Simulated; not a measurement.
**SnS (puckered monolayer (GeS type)): band gap by G0W0 on HSE06**

How far does one-shot GW move the HSE06 gap of SnS (puckered monolayer (GeS type))?

Calculated with an electronic-structure code; HSE06, then G0W0 on it, plane waves, PAW.

**Experimental background.**

- Gap 1.95 eV: optical gap from PL peak centre (broad emission); micro-photoluminescence, 543 nm excitation; monolayer (ensemble of liquid phase exfoliated monolayers drop cast on SiO2) on SiO2 (“Anisotropic Third Harmonic Generation in Two-Dimensional Tin Sulfide”, 2024, arxiv:2405.17281).

Most raw output is cut from this account.

In doubt: masses and optical values from hybrid runs of this build are listed as unsure (step 3), which bears on the screening that GW takes from such a start.

**1. The structure**

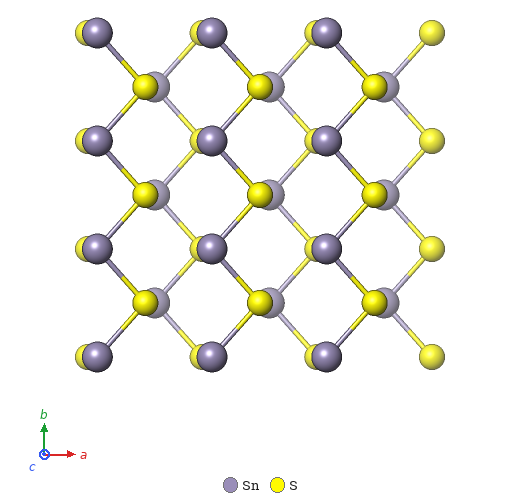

Start, viewed from above; tin purple, sulfur yellow. 3×3×1 cells are drawn. Some periodic images of atoms are drawn too.

The cell holds 4 atoms: 2 Sn and 2 S. Its edges and angles: a = 4.320 Å, b = 4.069 Å, c = 28.900 Å, α = 90.0°, β = 90.0°, γ = 90.0°. Vacuum lies along c.

The structure was relaxed with PBE. The runs that relaxed it are not among those shown. The Coulomb interaction is cut off across the vacuum.

**2. The starting point: HSE06**

The screened hybrid is the usual rung above semilocal functionals: a quarter of exact exchange, cut off beyond a few ångström.

This step: DFT, HSE06, plane waves, PAW; PAW set soft_1.

Contents of input.yaml:

```yaml
crystal:
  lattice:
    - [4.3204508104, 0.0, 0.0]
    - [0.0, 4.0691825587, 0.0]
    - [0.0, 0.0, 28.9]
  atoms:
    - { symbol: Sn, position: [0.0908277347, 0.0, 0.5493974955] }
    - { symbol: S, position: [0.5091722653, 0.5, 0.5394904104] }
    - { symbol: Sn, position: [0.5908277347, 0.5, 0.4506025045] }
    - { symbol: S, position: [0.0091722653, 0.0, 0.4605095896] }
  periodic: [true, true, false]
kpoints:
  mp_grid: { grid: [4, 6, 1] }
  band_path:
    path:
      - [0.0, 0.0, 0.0]
      - [0.5, 0.0, 0.0]
      - [0.5, 0.5, 0.0]
      - [0.0, 0.5, 0.0]
      - [0.4, 0.0, 0.0]
      - [0.0, 0.4, 0.0]
    npoints: 1
hamiltonian:
  xc: hse06
  pseudopotentials: { kind: paw, paw: { folder: soft_1 } }
scf:
  occupations: { method: fixed }
  n_extra_bands: 5
  convergence: { dr2_threshold: 1.0e-10 }
output:
  eigenvalues: true
  write_density: true
  write_potential: true
  elf: true
  volumetric_format: npy
```

Run with:

```
dft run input.yaml --threads 3 --pin off --max-ram 92160MiB --backend cuda --events-out ev --progress --plain --runs-dir out --devices 1 --max-vram 13GiB
```

Run time: 32 s. Hardware: 1 × NVIDIA H100 80GB HBM3 (shared by 6 runs) with 3 threads of AMD EPYC 7R13 (Zen 3), shared host; peak memory 1.5 GiB; 27 s of CPU time.

This step gave:

```yaml
gap: 2.060 eV
valence_top_at: k = (0.400, 0.000, 0.000)
conduction_bottom_at: k = (0.000, 0.400, 0.000)
least_direct_gap: 2.200 eV
cell_height: 28.90 Å
thickness_between_outer_atoms: 2.855 Å
ionisation_potential_top_face: 5.024 eV
electron_affinity_top_face: 2.963 eV
exact_exchange_fraction: 0.25
```

The gap is indirect, with the least direct gap 0.14 eV higher.

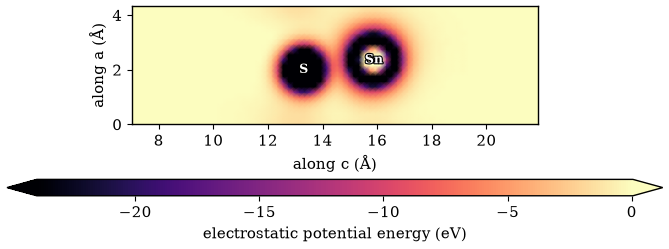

Electrostatic potential energy in the ca plane at fractional y = 0.000, with atoms of Sn and S within 0.2 Å of it. With pseudopotentials it is smooth inside the atoms' cores, unlike the true potential. The map starts off the cell's origin, so that atoms lie inside it. The far vacuum is left out of the map.

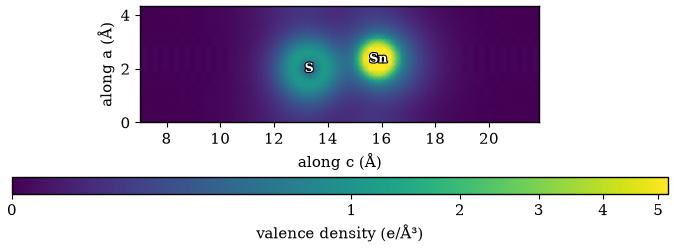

Valence density in the ca plane at fractional y = 0.000, with atoms of Sn and S within 0.2 Å of it. It is the smooth field of the valence electrons, not physical close to the nuclei. The map starts off the cell's origin, so that atoms lie inside it. The colour scale is stretched toward low values. The far vacuum is left out of the map.

**3. G0W0 on the 6×6×1 mesh**

G0W0 replaces the xc potential by the self-energy, built once from these orbitals. Only a window of levels is corrected, while the sums run over the empty bands that the input names. This step takes PAW set soft_1 files.

This step: G0W0 on HSE06, plane waves, PAW; PAW set soft_1.

input.yaml, the sections that differ from step 2:

```yaml
kpoints:
  mp_grid: { grid: [6, 6, 1] }
scf:
  occupations: { method: fixed }
gw:
  n_empty_bands: 618
  ecut_chi: 66.0
  qp_bands: [v2, c2]
  qp_kpoints: band_edges
  screening: { model: contour_deformation }
# crystal, hamiltonian: as in step 2
# output: removed
```

It took 3.7 min on 1 × NVIDIA H100 80GB HBM3 (shared by 6 runs) with 3 threads; peak memory 4.2 GiB.

Numbers from this step:

```yaml
bands_summed: 638
plane_waves_in_the_screening_matrix: 591
q_points_in_the_mesh: 36
g0w0_gap_on_the_mesh: 2.997 eV
k_of_the_valence_top: 0.3333, 0, 0
k_of_the_conduction_bottom: 0, 0, 0
starting_gap_on_the_mesh: 2.457 eV
z_at_the_valence_top: 0.7654
z_at_the_conduction_bottom: 0.8033
least_direct_g0w0_gap_on_the_computed_points: 3.139 eV
```

The gap on the mesh goes from 2.46 eV to 3.00 eV, a correction of +0.54 eV. Between the two edge states, bare exchange in place of the xc potential would open the gap by 4.32 eV, and correlation takes back 3.78 eV. The start differs from the 2.06 eV found before because this mesh misses an edge.

Limits: finite bands, cutoff and mesh; coarse mesh for a sheet; no spin-orbit coupling. v1 is the top filled band, c1 the lowest empty one. Levels before and after the correction, in eV, zero at the valence-band top of each column:

|  | conduction bottom | valence top |
| --- | --- | --- |
| HSE06 | 2.46 | 0.00 |
| G0W0 | 3.00 | 0.00 |

|  | level | occupation | energy (eV) |
| --- | --- | --- | --- |
| HSE06 | Γ v2 | 2 | -1.822 |
| HSE06 | Γ v1 | 2 | -0.111 |
| HSE06 | Γ c1 | 0 | 2.461 |
| HSE06 | Γ c2 | 0 | 4.187 |
| HSE06 | (0.333 0 0) v2 | 2 | -0.642 |
| HSE06 | (0.333 0 0) v1 | 2 | 0.000 |
| HSE06 | (0.333 0 0) c1 | 0 | 2.543 |
| HSE06 | (0.333 0 0) c2 | 0 | 3.374 |
| G0W0 | Γ v2 | 2 | -1.786 |
| G0W0 | Γ v1 | 2 | -0.142 |
| G0W0 | Γ c1 | 0 | 2.997 |
| G0W0 | Γ c2 | 0 | 4.725 |
| G0W0 | (0.333 0 0) v2 | 2 | -0.777 |
| G0W0 | (0.333 0 0) v1 | 2 | 0.000 |
| G0W0 | (0.333 0 0) c1 | 0 | 3.158 |
| G0W0 | (0.333 0 0) c2 | 0 | 3.970 |

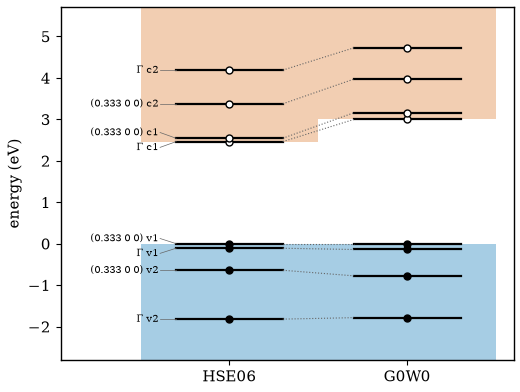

Levels before and after the correction. Shaded: valence and conduction bands. Filled marks are occupied levels, open marks empty ones.

The parts of the quasiparticle energy at the two band edges (eV; QP = start + Σx + Σc − Vxc):

| run | edge | start | Σx | Σc | Vxc | Z | QP |
| --- | --- | --- | --- | --- | --- | --- | --- |
| G0W0 | valence top | -5.17 | -16.65 | 1.03 | -15.41 | 0.77 | -5.38 |
| G0W0 | conduction bottom | -2.71 | -5.13 | -2.75 | -8.21 | 0.80 | -2.38 |

For a hybrid start, Vxc holds its share of exact exchange.

**4. Results**

| Quantity | Value |
| --- | --- |
| HSE06 gap | 2.06 eV, indirect |
| G0W0 gap on the mesh | 3.00 eV, from k = (0.333, 0.000, 0.000) to k = Γ |
| GW settings | 6×6×1 mesh, 618 empty bands, screening to 66 eV, PAW set soft_1 files |
| known limits | not at the basis limit; coarse mesh for a sheet; no spin-orbit coupling |

The starting gap on the GW mesh lies 0.40 eV above that of the first step, which used other files or more points, so the gap over the zone is lower by roughly that much. The correction moves the gap on the mesh from 2.46 eV to 3.00 eV (+0.54 eV): the valence edge shifts by −0.21 eV and the conduction edge by +0.33 eV on the run's own scale; in a sheet such absolute shifts are far from their band limit. Z is 0.77 and 0.80 at the edges, as usual for well-defined quasiparticles. The GW step took 3.7 min, about 7.0 times the 32 s of the HSE06 step. Bands and cutoff are finite, so the gap is not at the basis limit. The miss can reach some tenths of an eV and take either sign; the mesh is an error of its own. The mesh in the plane is coarse for a sheet; gap and any exciton binding can still move on denser ones. The many-body steps are scalar-relativistic: spin-orbit coupling is not in them.

[Paths, hosts, dates, memory and timing lines, banners, echoed tables and standing remarks are left out of the program output.]

[Logs are printed without paths, hosts, clocks, repeated set-up lines and the standing remarks that a program may print on its own settings, such as how far it seeks lower states.]

[Runs of the session that timed out or met a known fault of the program may be left out.]

[Cells called generated may have been cut or substituted from an entry of the Crystallography Open Database or the Materials Project.]

[Hosts, paths, dates, database ids (printed as entryN), source tags and the programs' standing remarks are cut or masked in the printed files.]
